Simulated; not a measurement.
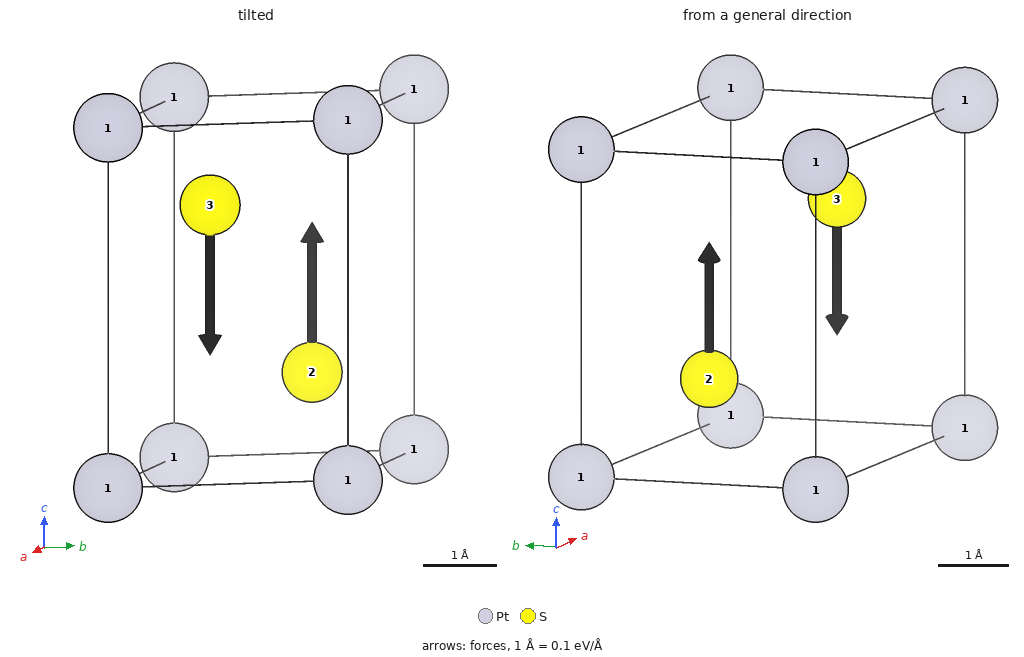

Spheres-only representation of a periodic structure, projected slightly off an axis and from a general direction. The frame is the simulation cell; atoms at its boundary are shown with their periodic copies. The arrows are the computed forces on the atoms.

System: PtS$_{2}$. Level of theory and settings: unnamed code, DFT PBEsol, scalar-relativistic, plane waves, PAW, a kinetic-energy cutoff of 420 eV, a 12×12×8 mesh of k-points, Gaussian smearing of 0.05 eV, no spin polarisation.

Question: Has this structure been optimised to equilibrium?

Answer: No. The atoms still feel forces of up to about 0.17 eV/Å, above a usual threshold of 0.01 to 0.03 eV/Å.

Question: Identify the atom with the maximum force.

Answer: S2 and S3, about 0.17 eV/Å.

Provenance: a structure as deposited in the Crystallography Open Database. The cell was then strained or its atoms displaced on purpose. A calculation with the program used it as input.

Cost: the PBEsol single point behind this (3 atoms in its input) took 11 s on one thread (processor not recorded). The program was a development build.
